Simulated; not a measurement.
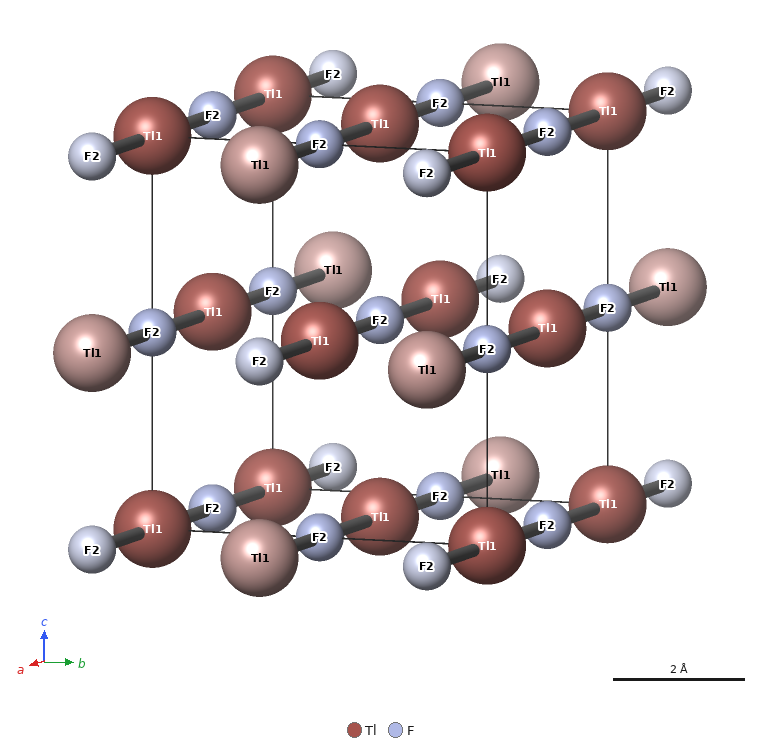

Fig. 1: The input geometry (ball-and-stick view of the cell 4 times as large as that of the calculation, set on its symmetry axes, seen slightly off an axis; neighbours outside the cell are drawn fainter; atoms are numbered from 1 in the order of the input). An atom can appear more than once, as a periodic image.

**Single-point calculation of TlF**

TlF (Fmmm, 2 atoms in the cell), computed with DFT PBE, spin-orbit coupling, plane waves, PAW.

The structure derives from an entry of the Crystallography Open Database. Figures and captions count atoms from 1; the log counts them from 0 in places.

### Log
```
Engine: dft, aarch64-unknown-linux-gnu
Pseudopotentials: kind: paw_fr
Pseudopotential: Tl, paw_fr, valence charge 13, recommended cutoff 420 eV (normal), Tl.paw#standard-fr
Pseudopotential: F, paw_fr, valence charge 7, recommended cutoff 420 eV (normal), F.paw#standard-fr
Functional definition: PBE
  parameter kappa = 0.804
  parameter beta = 0.06672455060314922
  exchange = pbe_x(kappa = kappa, mu = beta*pi^2/3)
  correlation = pbe_c(beta = beta)
non-collinear run that drives no moment, with spin-orbit: no starting moment large enough to seed its density (crystal.atoms[].spin), no starting occupations that ask for one, no magnetisation constraint and no magnetic field, so the semilocal B_xc is pinned to zero
Crystal: 2 atoms, lattice volume = 43.265 Å³
Basis set: ecut = 420 eV, 831 PW (Γ), exchange–correlation on 60×54×54 points (8 copies of the dense FFT grid, shifted against one another)
Bands: 28, of which v1, the nominal top of the filled ones, is band 20 counted from 1 (19 counted from 0)
Symmetry: 8 space group operations + 8 with time reversal
Magnetic group: BNS 69.522 (UNI 620), of the structure as read, at distance tolerance 3.5e-5 Å
k-points: 95 of 512
Projection manifold: j_resolved (fully-relativistic pseudo-atomic orbitals)
Non-local potential: Tl, projectors of the file, l = 0: 2, l = 1: 4, l = 2: 4, l = 3: 2
Non-local potential: F, projectors of the file, l = 0: 2, l = 1: 4, l = 2: 2
PAW form: soft (Blöchl's): semilocal exchange-correlation on the pseudo side does not see the compensation charge
PAW one-centre angular grid: Tl, 590 points (default); XC on 64 Gauss nodes
PAW one-centre angular grid: F, 110 points (default); XC on 64 Gauss nodes
Initial density: superposition of atomic densities (chi_scale 0.1, normalization cell, long waves kept (reshape's long-wave potential 0.01 eV rms))
Initial wavefunctions: pseudopotential atomic-orbital guess
Functional: x = pbe(κ = 0.804, μ = 0.2195149727645171), c = pbe(β = 0.06672455060314922)
SCF iter   1: F=—  HF=-12293.091843 eV  |F-HF|=—  |Δ(HF+E_count)|=         —  Δρ=2.47e-1  dr2=2.52e1  dr2_m=0.00e0 (ungated)  ethr=3.10e-3  |M|=0.00e0 ∫|m|=0.00e0 μB  |m|>n=0.0e0 m-floor=0.0e0 τ_xc=0.0e0  β_m=0.30  ⟨swp⟩=8.1  Hψ=7515  notcnv=0  defer=28
preconditioner: auto → none  [insulator: Δε(μ)=0.128 eV  Ē_g=15.491 eV  σ=0.050 eV  W_gap=0.93  n_scr=12 (ndim 8)  ℏωp=25.2 eV  f_vac=0.000  D(μ)=0.10/eV (n_scr^D=0)  ε∞_Penn≈3.7]
SCF iter   2: F=—  HF=-12289.631817 eV  |F-HF|=—  |Δ(HF+E_count)|=    3.46e0  Δρ=1.08e-1  dr2=3.56e0  dr2_m=0.00e0 (ungated)  ethr=3.10e-3  |M|=0.00e0 ∫|m|=0.00e0 μB  |m|>n=0.0e0 m-floor=0.0e0 τ_xc=0.0e0  β_m=0.26  ⟨swp⟩=4.0  Hψ=3873  notcnv=0  defer=200
SCF iter   3: F=—  HF=-12288.744124 eV  |F-HF|=—  |Δ(HF+E_count)|=   8.88e-1  Δρ=3.21e-2  dr2=3.84e-1  dr2_m=0.00e0 (ungated)  ethr=3.10e-3  |M|=0.00e0 ∫|m|=0.00e0 μB  |m|>n=0.0e0 m-floor=0.0e0 τ_xc=0.0e0  β_m=0.47  ⟨swp⟩=2.0  Hψ=2937  notcnv=0  defer=206
SCF iter   4: F=—  HF=-12288.716775 eV  |F-HF|=—  |Δ(HF+E_count)|=   2.73e-2  Δρ=2.03e-2  dr2=1.41e-1  dr2_m=0.00e0 (ungated)  ethr=1.92e-3  |M|=0.00e0 ∫|m|=0.00e0 μB  |m|>n=0.0e0 m-floor=0.0e0 τ_xc=0.0e0  β_m=0.53  ⟨swp⟩=2.0  Hψ=2933  notcnv=0  defer=214
SCF iter   5: F=—  HF=-12288.688955 eV  |F-HF|=—  |Δ(HF+E_count)|=   2.78e-2  Δρ=3.03e-3  dr2=3.40e-3  dr2_m=0.00e0 (ungated)  ethr=7.07e-4  |M|=0.00e0 ∫|m|=0.00e0 μB  |m|>n=0.0e0 m-floor=0.0e0 τ_xc=0.0e0  β_m=0.64  ⟨swp⟩=2.0  Hψ=1772  notcnv=0  defer=214
SCF iter   6: F=—  HF=-12288.689343 eV  |F-HF|=—  |Δ(HF+E_count)|=   3.88e-4  Δρ=7.69e-4  dr2=2.42e-4  dr2_m=0.00e0 (ungated)  ethr=1.70e-5  |M|=0.00e0 ∫|m|=0.00e0 μB  |m|>n=0.0e0 m-floor=0.0e0 τ_xc=0.0e0  β_m=0.81  ⟨swp⟩=1.5  Hψ=1902  notcnv=0  defer=212
SCF iter   7: F=—  HF=-12288.689327 eV  |F-HF|=—  |Δ(HF+E_count)|=   1.59e-5  Δρ=1.31e-4  dr2=7.93e-6  dr2_m=0.00e0 (ungated)  ethr=1.21e-6  |M|=0.00e0 ∫|m|=0.00e0 μB  |m|>n=0.0e0 m-floor=0.0e0 τ_xc=0.0e0  β_m=0.82  ⟨swp⟩=2.5  Hψ=1812  notcnv=0  defer=212
SCF iter   8: F=—  HF=-12288.689324 eV  |F-HF|=—  |Δ(HF+E_count)|=   2.81e-6  Δρ=3.67e-5  dr2=6.66e-7  dr2_m=0.00e0 (ungated)  ethr=3.97e-8  |M|=0.00e0 ∫|m|=0.00e0 μB  |m|>n=0.0e0 m-floor=0.0e0 τ_xc=0.0e0  β_m=0.91  ⟨swp⟩=1.8  Hψ=1496  notcnv=0  defer=212
SCF iter   9: F=—  HF=-12288.689324 eV  |F-HF|=—  |Δ(HF+E_count)|=   1.33e-7  Δρ=9.18e-6  dr2=4.63e-8  dr2_m=0.00e0 (ungated)  ethr=3.33e-9  |M|=0.00e0 ∫|m|=0.00e0 μB  |m|>n=0.0e0 m-floor=0.0e0 τ_xc=0.0e0  β_m=0.96  ⟨swp⟩=1.9  Hψ=1508  notcnv=0  defer=212
SCF iter  10: F=—  HF=-12288.689324 eV  |F-HF|=—  |Δ(HF+E_count)|=   1.18e-8  Δρ=5.56e-7  dr2=1.63e-10  dr2_m=0.00e0 (ungated)  ethr=2.31e-10  |M|=0.00e0 ∫|m|=0.00e0 μB  |m|>n=0.0e0 m-floor=0.0e0 τ_xc=0.0e0  β_m=0.98  ⟨swp⟩=2.1  Hψ=1540  notcnv=0  defer=212
SCF iter  11: F=-12288.689324 eV  HF=-12288.689324 eV  |F-HF|=3.64e-12  |Δ(HF+E_count)|=  2.55e-11  Δρ=5.08e-8  dr2=7.78e-13  dr2_m=0.00e0 (ungated)  ethr=1.00e-12  |M|=0.00e0 ∫|m|=0.00e0 μB  |m|>n=0.0e0 m-floor=0.0e0 τ_xc=0.0e0  ⟨swp⟩=11.4  Hψ=7143  notcnv=0
SCF 1 converged in 11 iterations: F = -12288.689324 eV  dr2 = 7.78e-13
  greatest PAW one-centre occupation: 0.969 electrons in one spin orbital (limit 2), on the Tl atom at site 0 (counted from 0), in its partial waves of l = 2
```

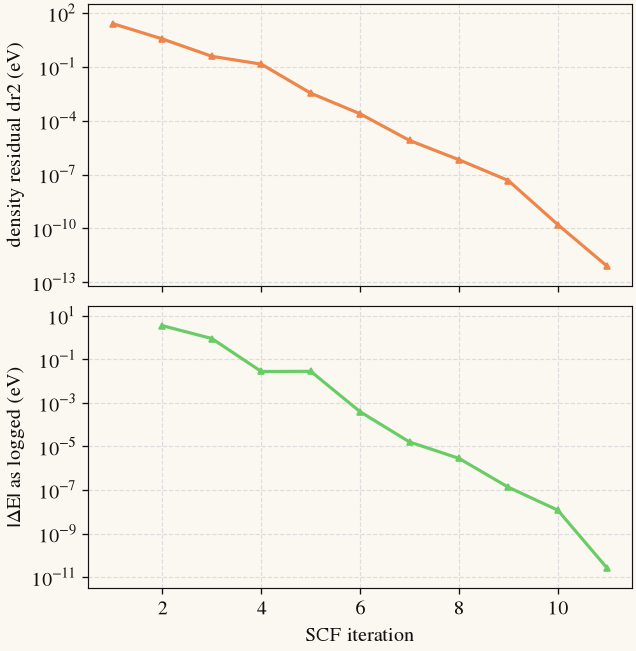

Fig. 2: Convergence of the self-consistent field: density residual dr2 and size of the energy change against the SCF iteration. The residual falls at every step.

```
NSCF: frozen V_eff on 30 k-points
SCF converged after 11 iterations
Magnetization: |M| = 0.0000 μB,  M = (+0.0000, +0.0000, +0.0000) μB
Absolute magnetization: 0.0000 μB (∫|m|)
  site 0: m = (+0.0000, +0.0000, +0.0000) μB, |m| = 0.0000 μB  (R = 1.07 Å)
  site 1: m = (+0.0000, +0.0000, +0.0000) μB, |m| = 0.0000 μB  (R = 1.07 Å)
Free energy (F): -12288.689324 eV
Harris-Foulkes:  -12288.689324 eV  (|F-HF|=3.64e-12)
Internal energy: -12288.689324 eV  (E = F + TS)
E sigma→0 (E₀):  -12288.689324 eV
Fermi energy:    6.565528 eV
--- Per-component energies (eV) ---
  E_band       = -47.534838
  E_kinetic    = 538.707034
  E_local      = -1541.955101  (includes V_loc(G=0)·N_el)
  E_nonlocal   = 390.474377
  E_hartree    = 572.338429
  E_xc         = -311.414227
  E_vxc        = -245.342824  (∫ρ·V_xc dr)
  E_paw        = -10398.360302  (= ΣΔE_a)
  E_vpaw       = -334.097287  (= ΣTr[D̂ρ^β])
  E_aug_tail   = 0.002079  (compensation charges beyond the density's cutoff)
  E_ewald      = -1538.481613
  E_smearing   = -0.000000  (= −TS)
  E_closure    = 0.000000  (closes the sum)
  Σ components = -12288.689324   (vs F -12288.689324, Δ=0.00e0)
--- Forces (eV/Å), atoms counted from 1 ---
  atom   1  Tl     0.00000000     0.00000000    -0.00000000
  atom   2  F      0.00000000     0.00000000    -0.00000000
  max |Σ_I F_I| component: 5.92e-29 eV/Å
--- Stress (GPa, compression-positive) ---
        7.455044      -0.000000       0.000000
       -0.000000       3.300013       0.000000
        0.000000       0.000000       0.017503
  P = ⅓ Tr σ = 3.5909 GPa (35.909 kbar)
--- Band table (eV; the first three rows and the last of 95) ---
  k-point 0: bands = ["-15.6400", "-15.6400", "-5.1868", "-5.1868", "-5.1370", "-5.1370", "-3.0404", "-3.0404", "-3.0067", "-3.0067", "-2.9005", "-2.9005", "0.7205", "0.7205", "2.6447", "2.6447", "2.8791", "2.8791", "3.0615", "3.0615", "13.1707", "13.1707", "15.8143", "15.8143", "16.9736", "16.9736", "17.9729", "17.9729"]
  k-point 1: bands = ["-15.6284", "-15.6284", "-5.1859", "-5.1859", "-5.1374", "-5.1374", "-3.0334", "-3.0334", "-3.0093", "-3.0093", "-2.9186", "-2.9186", "0.5978", "0.5978", "2.8096", "2.8096", "2.9988", "2.9988", "3.1972", "3.1972", "12.4019", "12.4019", "14.5951", "14.5951", "16.0386", "16.0386", "17.2588", "17.2588"]
  k-point 2: bands = ["-15.6003", "-15.6003", "-5.1880", "-5.1880", "-5.1376", "-5.1376", "-3.0517", "-3.0517", "-3.0059", "-3.0059", "-2.9386", "-2.9386", "0.4347", "0.4347", "3.0067", "3.0067", "3.0678", "3.0678", "3.9266", "3.9266", "10.5183", "10.5183", "13.1071", "13.1071", "15.0306", "15.0306", "16.8281", "16.8281"]
  k-point 94: bands = ["-15.5911", "-15.5911", "-5.1422", "-5.1422", "-5.0816", "-5.0816", "-3.0084", "-3.0084", "-2.9173", "-2.9173", "-2.8037", "-2.8037", "1.9368", "1.9368", "2.4099", "2.4099", "2.6967", "2.6967", "2.7989", "2.7989", "8.6335", "8.6335", "12.8151", "12.8151", "14.0831", "14.0831", "15.3355", "15.3355"]
--- Löwdin populations: 2 sites ---
  site symbol       q [e]
     0     Tl     12.4696
     1      F      7.4978
  spilling = 0.001630 (of n_electrons = 20.000000)
```

### File populations.tsv
```
# site	symbol	l	j	q
# orbitals = lowdin
# n_electrons = 20.000000
# spilling = 0.001630
0	Tl	0_6S	0.5	1.775981
0	Tl	1_6P	0.5	0.232072
0	Tl	1_6P	1.5	0.472077
0	Tl	2_5D	1.5	3.996410
0	Tl	2_5D	2.5	5.993067
1	F	0_2S	0.5	1.917398
1	F	1_2P	0.5	1.870256
1	F	1_2P	1.5	3.710141
```

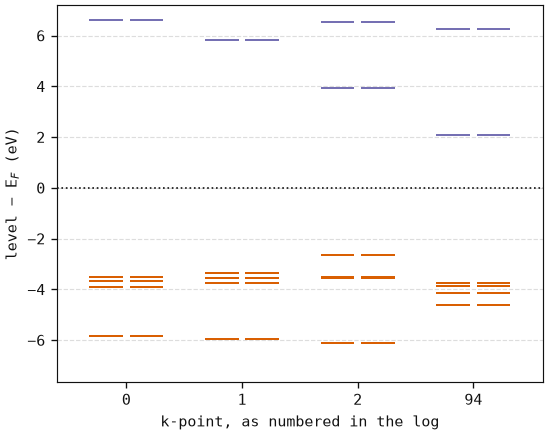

Fig. 3: Kohn–Sham levels near the Fermi level (dotted) at the few k-points that the log prints; levels within 0.02 eV of each other stand side by side. Among these points the highest filled and lowest empty levels are 4.71 eV apart; the gap on the full mesh, 1.77 eV, has an edge at a point that isn't printed.

This output came from the following input.

### Input file
```yaml
crystal:
  lattice:
    - [0.0, 2.7474993226, 3.0399992505]
    - [2.5899993615, 0.0, 3.0399992505]
    - [2.5899993615, 2.7474993226, 0.0]
  atoms:
    - { symbol: Tl, position: [0.0, 0.0, 0.0] }
    - { symbol: F, position: [0.5, 0.5, 0.5] }
basis:
  ecutwfc: 420
  ecutrho_ratio: 4
kpoints:
  mp_grid: { grid: [8, 8, 8] }
hamiltonian:
  xc: pbe
scf:
  occupations: { method: gaussian, width: 0.05 }
output:
  forces: true
  stress: true
  eigenvalues: true
  populations: true
  eigenstates:
    kpoints:
      - [0.0, 0.0, -0.5]
      - [0.0, 0.004946534, -0.495053466]
      - [0.0, -0.004946534, -0.504946534]
      - [0.005247337, 0.0, -0.494752663]
      - [-0.005247337, 0.0, -0.505247337]
      - [0.005805971, 0.005805971, -0.5]
      - [-0.005805971, -0.005805971, -0.5]
      - [0.003710428, 0.003497728, -0.492791844]
      - [-0.003710428, -0.003497728, -0.507208156]
      - [0.004105441, 0.007603169, -0.496502272]
      - [-0.004105441, -0.007603169, -0.503497728]
      - [0.007815869, 0.004105441, -0.496289572]
      - [-0.007815869, -0.004105441, -0.503710428]
      - [0.00638163, 0.006207962, -0.494114565]
      - [-0.00638163, -0.006207962, -0.505885435]
      - [0.0, 0.0, -0.5]
      - [0.0, 0.004946534, -0.495053466]
      - [0.0, -0.004946534, -0.504946534]
      - [0.005247337, 0.0, -0.494752663]
      - [-0.005247337, 0.0, -0.505247337]
      - [0.005805971, 0.005805971, -0.5]
      - [-0.005805971, -0.005805971, -0.5]
      - [0.003710428, 0.003497728, -0.492791844]
      - [-0.003710428, -0.003497728, -0.507208156]
      - [0.004105441, 0.007603169, -0.496502272]
      - [-0.004105441, -0.007603169, -0.503497728]
      - [0.007815869, 0.004105441, -0.496289572]
      - [-0.007815869, -0.004105441, -0.503710428]
      - [0.00638163, 0.006207962, -0.494114565]
      - [-0.00638163, -0.006207962, -0.505885435]
    de_dk: true
    e_range: [-1.483661119553, 1.483661119539]
magnetization:
  noncollinear: true
  spin_orbit: true
```

Launch command:
```bash
dft run input.yaml --threads 4 --pin off --max-ram 9216MiB --backend cpu --events-out ev --progress --plain --runs-dir out
```

### Results in brief

```csv
quantity,value
outcome,converged
space group (tolerance 0.01 Å),Fmmm (69)
electrons treated,20
free energy,−12288.6893 eV
Fermi energy,6.566 eV
gap on the k-point mesh,1.77 eV
net moment of the cell,0.00 μB
integrated absolute moment,0.00 μB
pressure,3.59 GPa
largest force (length of the vector),under 0.001 eV/Å
hardware,"4 threads of Arm Neoverse V2, 24 GiB of memory available, shared host"
wall time,6.7 s (CPU time 26 s)
peak memory,0.53 GiB
```
